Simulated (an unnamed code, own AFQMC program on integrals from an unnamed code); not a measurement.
# CHBrN (doublet): AFQMC on the coupled-cluster ladder at distance Br1–H2 along a hydrogen transfer = 1.611 Å, cc-pVTZ

How near does AFQMC come to the top of the ladder for CHBrN (doublet)?

Computed with the unnamed code, Gaussian basis, and an in-house AFQMC program on its integrals; all values are calculated. Level: cc-pVTZ, frozen cores.

To be run: PBE (unrestricted); CCSD(T) on UHF; r2SCAN (unrestricted); PBE0 (unrestricted); B3LYP (unrestricted); wB97M-V (unrestricted); B2PLYP (unrestricted); Phaseless AFQMC, CISD trial on UHF.

8 further runs of the same task are left out: 1 that didn't finish, 7 set aside as unsound or not needed.

**1. What is computed**

The geometry derives from fragments relaxed apart (PBE0/def2-TZVP) and kept rigid, so it is no stationary point. A hydrogen atom is moved between rigid fragments. No spin-orbit coupling is included. The filled d shell of Br may be among the frozen orbitals whatever the setting's name suggests; the logs give the count.

4 atoms, charge 0, spin multiplicity 2.

Atoms are counted from 1 here; the program's logs count them from 0.

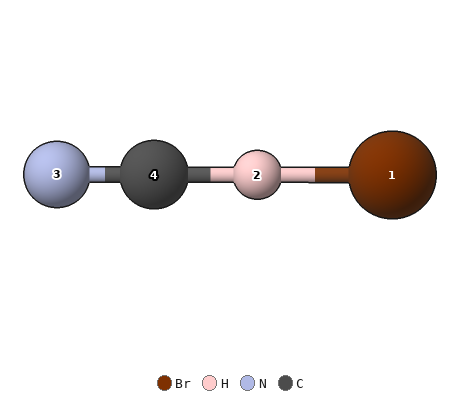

The structure; bromine brown, hydrogen pink, nitrogen light blue, carbon dark grey; atoms are numbered from 1 in the order of the file.

**2. PBE (unrestricted)**

in.yaml reads:

```yaml
crystal:
  periodic: [false, false, false]
  atoms:
    - {symbol: Br, position_ang: [0.000000, 0.000000, -2.114771]}
    - {symbol: H, position_ang: [0.000000, 0.000000, -0.503771]}
    - {symbol: N, position_ang: [0.000000, 0.000000, 1.889313]}
    - {symbol: C, position_ang: [0.000000, 0.000000, 0.729229]}
basis:
  gaussian: {orbitals: cc-pVTZ}
magnetization: {spin_polarized: true, initial_magnetization: 1}
hamiltonian: {xc: {name: PBE}}
output: {orbitals: {seedname: orbitals}}
```

Run with:

```bash
> dft run in.yaml --threads 1 --pin off --events-out ev --progress --plain --max-ram 8192MiB --backend cpu
```

Log:

```text
Functional definition: PBE
  name "PBE"
  cite "Perdew, Burke & Ernzerhof, Phys. Rev. Lett. 77, 3865 (1996) doi:10.1103/PhysRevLett.77.3865"
  parent pbe
  parameter kappa = 0.804
  parameter beta = 0.06672455060314922
  exchange = pbe_x(kappa = kappa, mu = beta*pi^2/3)
  correlation = pbe_c(beta = beta)
773 factors; their error is unknown
mean field evaluation 1: about -72567.8160 eV, gradient 3.8e1 eV
mean field evaluation 2: about -72521.1368 eV, gradient 9.2e1 eV
mean field evaluation 4: about -72573.2510 eV, gradient 1.4e1 eV
mean field evaluation 8: about -72575.1137 eV, gradient 7.6e-1 eV
mean field evaluation 16: about -72575.1058 eV, gradient 1.1e-3 eV
mean field evaluation 32: about -72574.5523 eV, gradient 1.8e-5 eV
mean field evaluation 64: about -72574.6102 eV, gradient 8.8e-1 eV
mean field -72575.10583305 eV, -2667.0859461909 hartree, gradient 1.3e-5 eV, S^2 0.752818; 5 other end points of the search recorded, 0 dependent functions left out
reference -72575.10585928 eV, -2667.0859471548 hartree; 25, 24 occupied and 92, 93 virtual orbitals, 773 factors
Total energy: -72575.10585928 eV, -2667.0859471548 hartree
```

It took 11 s on 1 thread of AMD EPYC 7R13 (Zen 3), shared host; peak memory 2 GiB.

From the report: ⟨S²⟩ of the determinant 0.753 (pure doublet: 0.75).

**3. CCSD(T) on UHF**

in.yaml, as its differences from that of step 2:

```diff
@@ -10,3 +10,2 @@
 magnetization: {spin_polarized: true, initial_magnetization: 1}
-hamiltonian: {xc: {name: PBE}}
-output: {orbitals: {seedname: orbitals}}
+correlation: {method: ccsd_t, electrons: outside_noble_gas, hamiltonian_folder: ham}
```

Run with:

```bash
> dft run in.yaml --threads 1 --pin off --events-out ev --progress --plain --max-ram 24576MiB --backend cuda --devices 0, --max-vram 18GiB
```

Log, shortened:

```text
Functional definition: HF
  name "HF"
  cite "Fock, Z. Phys. 61, 126 (1930) doi:10.1007/BF01340294"
  parent pbe
[...]
717 factors; integrals over basis functions are off by at most 1.3e-3 eV
[...]
mean field -72526.21068042 eV, -2665.2890824743 hartree, gradient 6.8e-6 eV, S^2 0.931954; 14 other end points of the search recorded, 0 dependent functions left out
determinant -72526.21068042 eV, -2665.2890824743 hartree, with singles and doubles -72540.41094427 eV, -2665.8109325454 hartree
determinant -72525.87251739 eV, -2665.2766552122 hartree, with singles and doubles -72539.98043075 eV, -2665.7951114652 hartree
determinant -72524.20780729 eV, -2665.2154782443 hartree, with singles and doubles -72537.55979494 eV, -2665.7061547402 hartree
determinant -72526.21068042 eV, -2665.2890824743 hartree, with singles and doubles -72540.34510770 eV, -2665.8085130960 hartree
determinant -72525.87251739 eV, -2665.2766552122 hartree, with singles and doubles -72539.89161565 eV, -2665.7918475706 hartree
16 core orbitals not correlated: weight in the atoms' cores, before any rotation towards them, 1.000 or more for the frozen orbitals, at most 0.000 for the correlated occupied ones
reference -72526.21068042 eV, -2665.2890824743 hartree; 9, 8 occupied and 92, 93 virtual orbitals, 717 factors
second order -13.19881507 eV of doubles, -0.00000000 eV of singles
cycle   1  -14.13442355 eV  change    3.7e-6 eV  update   2.4e-6
perturbative correction -0.70211009 eV, -0.0258020698 hartree
Total energy: -72541.04721406 eV, -2665.8343150287 hartree
```

It took 23 s on 1 × NVIDIA H100 80GB HBM3 with 1 thread of AMD EPYC 7R13 (Zen 3), shared host; peak host memory 2 GiB.

From the report: ⟨S²⟩ of the determinant 0.932 (pure doublet: 0.75); correlation -14.8365 eV; T1 0.038; largest double amplitude 0.07.

This run also writes the integrals to the folder ham.

**4. r2SCAN (unrestricted)**

in.yaml, as its differences from that of step 3:

```diff
@@ -10,2 +10,2 @@
 magnetization: {spin_polarized: true, initial_magnetization: 1}
-correlation: {method: ccsd_t, electrons: outside_noble_gas, hamiltonian_folder: ham}
+hamiltonian: {xc: {name: r2SCAN}}
```

Run with:

```bash
> dft run in.yaml --threads 1 --pin off --events-out ev --progress --plain --max-ram 8192MiB --backend cpu
```

Log, shortened:

```text
Functional definition: r2SCAN
  name "r2SCAN"
  cite "Furness, Kaplan, Ning, Perdew & Sun, J. Phys. Chem. Lett. 11, 8208 (2020) doi:10.1021/acs.jpclett.0c02405"
  cite "Furness, Kaplan, Ning, Perdew & Sun, J. Phys. Chem. Lett. 11, 9248 (2020) doi:10.1021/acs.jpclett.0c03077"
  parent r2scan
[...]
773 factors; their error is unknown
[...]
mean field -72586.66261853 eV, -2667.5106502238 hartree, gradient 9.4e-6 eV, S^2 0.756966; 4 other end points of the search recorded, 0 dependent functions left out
reference -72586.66262652 eV, -2667.5106505177 hartree; 25, 24 occupied and 92, 93 virtual orbitals, 773 factors
Total energy: -72586.66262652 eV, -2667.5106505177 hartree
```

Run time: 16 s. Hardware: 1 thread of AMD EPYC 7R13 (Zen 3), shared host; peak memory 2 GiB.

From the report: ⟨S²⟩ of the determinant 0.757 (pure doublet: 0.75).

**5. PBE0 (unrestricted)**

in.yaml, as its differences from that of step 4:

```diff
@@ -10,2 +10,3 @@
 magnetization: {spin_polarized: true, initial_magnetization: 1}
-hamiltonian: {xc: {name: r2SCAN}}
+hamiltonian: {xc: {name: PBE0}}
+output: {orbitals: {seedname: orbitals}}
```

Launched as before.

Log:

```text
Functional definition: PBE0
  name "PBE0"
  cite "Adamo & Barone, J. Chem. Phys. 110, 6158 (1999) doi:10.1063/1.478522"
  cite "Perdew, Burke & Ernzerhof, Phys. Rev. Lett. 77, 3865 (1996) doi:10.1103/PhysRevLett.77.3865"
  parent pbe
  parameter a = 0.25
  parameter kappa = 0.804
  parameter beta = 0.06672455060314922
  exchange = (1 - a)*pbe_x(kappa = kappa, mu = beta*pi^2/3) + a*exact_x
  correlation = pbe_c(beta = beta)
824 factors; their error is unknown
mean field evaluation 1: about -72571.8241 eV, gradient 3.2e1 eV
mean field evaluation 2: about -72546.6592 eV, gradient 7.0e1 eV
mean field evaluation 4: about -72576.2268 eV, gradient 6.5e0 eV
mean field evaluation 8: about -72576.5248 eV, gradient 1.4e-1 eV
mean field evaluation 16: about -72576.7504 eV, gradient 8.3e-4 eV
mean field evaluation 32: about -72577.2664 eV, gradient 1.3e-3 eV
mean field -72577.26644118 eV, -2667.1653470752 hartree, gradient 1.3e-5 eV, S^2 0.757994; 3 other end points of the search recorded, 0 dependent functions left out
reference -72577.26646089 eV, -2667.1653477997 hartree; 25, 24 occupied and 92, 93 virtual orbitals, 824 factors
Total energy: -72577.26646089 eV, -2667.1653477997 hartree
```

Run time: 13 s. Hardware: 1 thread of AMD EPYC 7R13 (Zen 3), shared host; peak memory 2 GiB.

From the report: ⟨S²⟩ of the determinant 0.758 (pure doublet: 0.75).

**6. B3LYP (unrestricted)**

in.yaml, as its differences from that of step 5:

```diff
@@ -10,3 +10,2 @@
 magnetization: {spin_polarized: true, initial_magnetization: 1}
-hamiltonian: {xc: {name: PBE0}}
-output: {orbitals: {seedname: orbitals}}
+hamiltonian: {xc: {name: B3LYP}}
```

Launched as before.

Log, shortened:

```text
Functional definition: B3LYP
  name "B3LYP"
  cite "Stephens, Devlin, Chabalowski & Frisch, J. Phys. Chem. 98, 11623 (1994) doi:10.1021/j100096a001"
  cite "Becke, Phys. Rev. A 38, 3098 (1988) doi:10.1103/PhysRevA.38.3098"
  cite "Lee, Yang & Parr, Phys. Rev. B 37, 785 (1988) doi:10.1103/PhysRevB.37.785"
  cite "Vosko, Wilk & Nusair, Can. J. Phys. 58, 1200 (1980) doi:10.1139/p80-159"
[...]
803 factors; their error is unknown
[...]
mean field -72589.39555862 eV, -2667.6110839198 hartree, gradient 6.4e-6 eV, S^2 0.755837; 3 other end points of the search recorded, 0 dependent functions left out
reference -72589.39575781 eV, -2667.6110912398 hartree; 25, 24 occupied and 92, 93 virtual orbitals, 803 factors
Total energy: -72589.39575781 eV, -2667.6110912398 hartree
```

It took 13 s on 1 thread of AMD EPYC 7R13 (Zen 3), shared host; peak memory 2 GiB.

From the report: ⟨S²⟩ of the determinant 0.756 (pure doublet: 0.75).

**7. wB97M-V (unrestricted)**

in.yaml, as its differences from that of step 6:

```diff
@@ -10,2 +10,3 @@
 magnetization: {spin_polarized: true, initial_magnetization: 1}
-hamiltonian: {xc: {name: B3LYP}}
+hamiltonian: {xc: {name: wB97M-V}}
+output: {orbitals: {seedname: orbitals}}
```

Launched as before.

Log, shortened:

```text
Functional definition: wB97M-V
  name "wB97M-V"
  cite "Mardirossian & Head-Gordon, J. Chem. Phys. 144, 214110 (2016) doi:10.1063/1.4952647"
  cite "Becke, J. Chem. Phys. 107, 8554 (1997) doi:10.1063/1.475007"
  cite "Vydrov & Van Voorhis, J. Chem. Phys. 133, 244103 (2010) doi:10.1063/1.3521275"
  # Of w^i u^j: cxij and so on, Table III.
[...]
  gx(w, u) = 1 - cx + cx01*u + cx10*w
  gss(w, u) = css00 + css04*u^4 + css10*w + css20*w^2 + css43*w^4*u^3
  gos(w, u) = cos00 + cos10*w + (cos20 + cos21*u)*w^2 + (cos60 + cos61*u)*w^6
[...]
      + integral(e_c_pw_mod_opposite_spin*gos(b97_w_opposite, b97_u_opposite)) + vv10(b, c)
795 factors; their error is unknown
136 factors; integrals over basis functions are off by at most 5.1e-5 eV
[...]
mean field -72583.67543047 eV, -2667.4008730877 hartree, gradient 1.7e-5 eV, S^2 0.756801; 1 other end points of the search recorded, 0 dependent functions left out
reference -72583.67546113 eV, -2667.4008742143 hartree; 25, 24 occupied and 92, 93 virtual orbitals, 795 factors
Total energy: -72583.67546113 eV, -2667.4008742143 hartree
```

It took 30 s on 1 thread of AMD EPYC 7R13 (Zen 3), shared host; peak memory 2 GiB.

From the report: ⟨S²⟩ of the determinant 0.757 (pure doublet: 0.75).

**8. B2PLYP (unrestricted)**

in.yaml, as its differences from that of step 7:

```diff
@@ -10,3 +10,3 @@
 magnetization: {spin_polarized: true, initial_magnetization: 1}
-hamiltonian: {xc: {name: wB97M-V}}
-output: {orbitals: {seedname: orbitals}}
+hamiltonian: {xc: {name: B2PLYP}}
+correlation: {electrons: outside_noble_gas}
```

Same command.

Log, shortened:

```text
Functional definition: B2PLYP
  name "B2PLYP"
  cite "Grimme, J. Chem. Phys. 124, 034108 (2006) doi:10.1063/1.2148954"
  cite "Becke, Phys. Rev. A 38, 3098 (1988) doi:10.1103/PhysRevA.38.3098"
  cite "Lee, Yang & Parr, Phys. Rev. B 37, 785 (1988) doi:10.1103/PhysRevB.37.785"
[...]
717 factors; integrals over basis functions are off by at most 1.3e-3 eV
[...]
mean field -72570.62414748 eV, -2666.9212472843 hartree, gradient 5.2e-6 eV, S^2 0.769227; 7 other end points of the search recorded, 0 dependent functions left out
16 core orbitals not correlated: weight in the atoms' cores, before any rotation towards them, 1.000 or more for the frozen orbitals, at most 0.000 for the correlated occupied ones
reference -72570.62427464 eV, -2666.9212519571 hartree; 9, 8 occupied and 92, 93 virtual orbitals, 717 factors
second order -17.05595585 eV of doubles, -0.00000000 eV of singles
Total energy: -72575.22938272 eV, -2667.0904865576 hartree
```

Wall time 23 s (1 thread of AMD EPYC 7R13 (Zen 3), shared host); peak memory 2 GiB.

From the report: ⟨S²⟩ of the determinant 0.769 (pure doublet: 0.75).

**9. Phaseless AFQMC, CISD trial on UHF**

It reads the integrals that the CCSD(T) run on this determinant wrote.

Run with:

```bash
> afqmc ham --method phaseless --trial cisd --walkers 1500 --populations 20 --least-time 60 --time-step 0.005 --steps-per-block 50 --equilibration-blocks 28 --max-blocks 4000 --target-error 0.00024 --factor-cut 1e-05 --start spin_pure --seed 1308 --release-times 0.24,0.51,0.99,1.5 --release-step 0.03 --release-every 4 --taylor-order 6
```

Log:

```text
orbitals 101  electrons 9 8  factors 656 of 717
reference energy -2665.28908247 Eh
CCSD correlation -0.51943034 Eh in 16 cycles, weight of the determinant in the CISD state 0.7871
energy of the start -2665.782355 Eh
 block  time / (1/Eh)  mean weight  energy / Eh
     1     0.250  1.0008  -2665.789146
     2     0.500  0.9998  -2665.805391
     3     0.750  1.0004  -2665.818523
     4     1.000  1.0007  -2665.823791
     5     1.250  1.0005  -2665.824813
     6     1.500  0.9992  -2665.825396
     7     1.750  0.9997  -2665.827691
     8     2.000  1.0000  -2665.829336
     9     2.250  1.0008  -2665.836337
    10     2.500  1.0006  -2665.833673
    13     3.250  1.0002  -2665.835321
    16     4.000  0.9998  -2665.832831
    19     4.750  1.0004  -2665.834612
    22     5.500  1.0006  -2665.836997
    25     6.250  1.0000  -2665.835832
    28     7.000  0.9994  -2665.840679
    31     7.750  0.9998  -2665.834530
    34     8.500  1.0001  -2665.839408
    37     9.250  0.9996  -2665.838524
    40    10.000  1.0004  -2665.838368
    43    10.750  1.0005  -2665.837061
    46    11.500  0.9998  -2665.836970
    49    12.250  1.0005  -2665.836135
    52    13.000  1.0003  -2665.834201
    55    13.750  1.0004  -2665.836934
    58    14.500  1.0004  -2665.834685
    61    15.250  1.0006  -2665.834374
    64    16.000  1.0003  -2665.835358
    67    16.750  0.9999  -2665.836026
    70    17.500  1.0002  -2665.838030
    73    18.250  0.9993  -2665.834113
    76    19.000  1.0008  -2665.836247
    79    19.750  1.0002  -2665.834013
    82    20.500  1.0006  -2665.834966
    85    21.250  0.9992  -2665.832457
    88    22.000  1.0004  -2665.832131
    91    22.750  0.9995  -2665.838080
    94    23.500  0.9988  -2665.833471
    97    24.250  0.9990  -2665.836244
   100    25.000  0.9996  -2665.840912
   103    25.750  0.9999  -2665.839504
   106    26.500  0.9995  -2665.832051
   109    27.250  0.9996  -2665.828570
   112    28.000  0.9996  -2665.833854
   115    28.750  0.9995  -2665.831907
   118    29.500  0.9991  -2665.835061
   121    30.250  1.0001  -2665.833338
   124    31.000  1.0000  -2665.834100
   127    31.750  0.9994  -2665.836922
   130    32.500  0.9992  -2665.834311
error from the spread of 20 populations
released: time / (1/Eh)  energy / Eh  error  mean overlap
  0.24  -2665.835863  0.000446  0.9971
  0.51  -2665.836700  0.000489  0.9939
  0.99  -2665.837145  0.000577  0.9860
  1.50  -2665.836514  0.000762  0.9763
energy -2665.835379 +/- 0.000499 Eh
```

Hardware: 1 × NVIDIA H100 80GB HBM3 with 2 threads of AMD EPYC 7R13 (Zen 3), shared host.

Energy -72541.0762 ± 0.0136 eV. Caveats: constraint bias not in the error; error above the target.

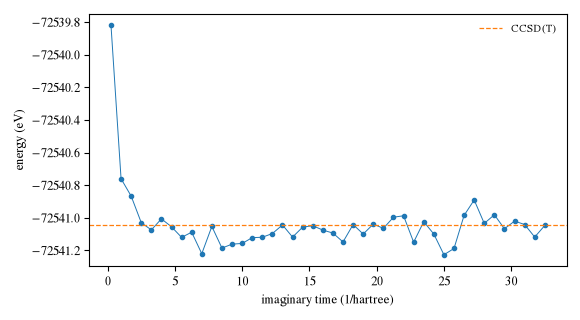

Block energies along the walk.

**10. All levels side by side**

On the UHF determinant, counted from CCSD(T) (a yardstick, not exact):

| level | energy (eV) | from CCSD(T) (meV) | statistical error (meV) |
| --- | --- | --- | --- |
| HF | -72526.2107 | +14836.5 |  |
| MP2 | -72539.4095 | +1637.7 |  |
| CCSD | -72540.3451 | +702.1 |  |
| CCSD(T) | -72541.0472 | 0.0 |  |
| Phaseless AFQMC, CISD trial, step 0.005, 1500 walkers | -72541.0762 | -29.0 | 13.6 |

The functionals' totals stand on their own zeros and serve differences with other points: PBE -72575.106 eV; r2SCAN -72586.663 eV; PBE0 -72577.266 eV; B3LYP -72589.396 eV; wB97M-V -72583.675 eV; B2PLYP -72575.229 eV.

**11. Summary of results**

| quantity | value |
| --- | --- |
| Phaseless AFQMC, CISD trial on UHF from CCSD(T) | -29.0 ± 13.6 meV |

On UHF the phaseless walk with the CISD trial lies -29.0 meV from CCSD(T), within three error bars. Error bars are statistical and leave out the constraint, the time step and what remains of the start.
